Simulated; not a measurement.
CdTe (F-43m): how ε∞ follows the gap

The empty bands of CdTe (F-43m) are shifted up rigidly by Δ, and ε∞ is computed for each shift.

It takes space group F-43m (No. 216, cubic). Conventional cell: a = 6.410 Å, b = 6.410 Å, c = 6.410 Å, α = 90.00°, β = 90.00°, γ = 90.00°. Te on site c is surrounded by 4 Cd at 2.78 Å. Cd on site a is surrounded by 4 Te at 2.78 Å.

Method: PBE, independent particles, k-mesh 6×6×6 with interpolation inside its cells, Gaussian parameter 0.1 eV.

Launch of the response step: `dft run input.yaml --threads 4 --pin off --max-ram 8192MiB --backend cpu --events-out ev --progress --plain --runs-dir out`. The series took 36 s in all, on 4 threads of Arm Neoverse V2, on a shared host.

```tsv
Δ (eV)	ε∞
0.00	?
0.40	8.213
0.80	7.596
1.20	7.093
1.60	6.671
2.00	6.312
```

With one effective transition at E₀ and fixed dipole strength, ε∞ − 1 = A/(E₀ + Δ), so 1/(ε∞ − 1) is linear in Δ.

Working, on the rows shown:

| x = Δ (eV) | y = 1/(ε∞ − 1) |
| --- | --- |
| 0.4 | 0.138639 |
| 0.8 | 0.151607 |
| 1.2 | 0.164123 |
| 1.6 | 0.176336 |
| 2 | 0.188253 |

Means: x̄ = 1.2, ȳ = 0.16379. Σ(x − x̄)(y − ȳ) = 0.04958, Σ(x − x̄)² = 1.6. Slope = 0.04958 / 1.6 = 0.03099; intercept = ȳ − slope · x̄ = 0.1266. Turned back into ε∞, the line misses the rows shown by at most 0.019.

Task: Fill in the last column of the withheld row.

Result: At x = 0 the line gives y = 0.1266, that is 8.899. The run gave 9.002, so the extrapolation is off by 0.1, 4 % of the range in the table.

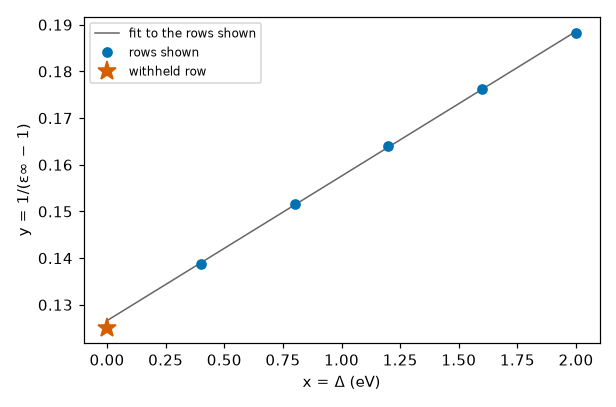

Refitted with all rows, the slope is 0.03157 and the intercept 0.12575. These give E₀ = intercept/slope = 4.0 eV, far above the least direct gap of 0.87 eV: most of the screening comes from transitions well over the edge. Over the first step ε∞ falls by 22 % per eV. The cell comes from an older database entry, whose edges can be off by a per cent or so. Excitons are left out and so are local fields; PBE gaps are as a rule too small. Spin-orbit coupling is left out.

[Logs are printed without paths, hosts, clocks, repeated set-up lines and the standing remarks that a program may print on its own settings, such as how far it seeks lower states.]
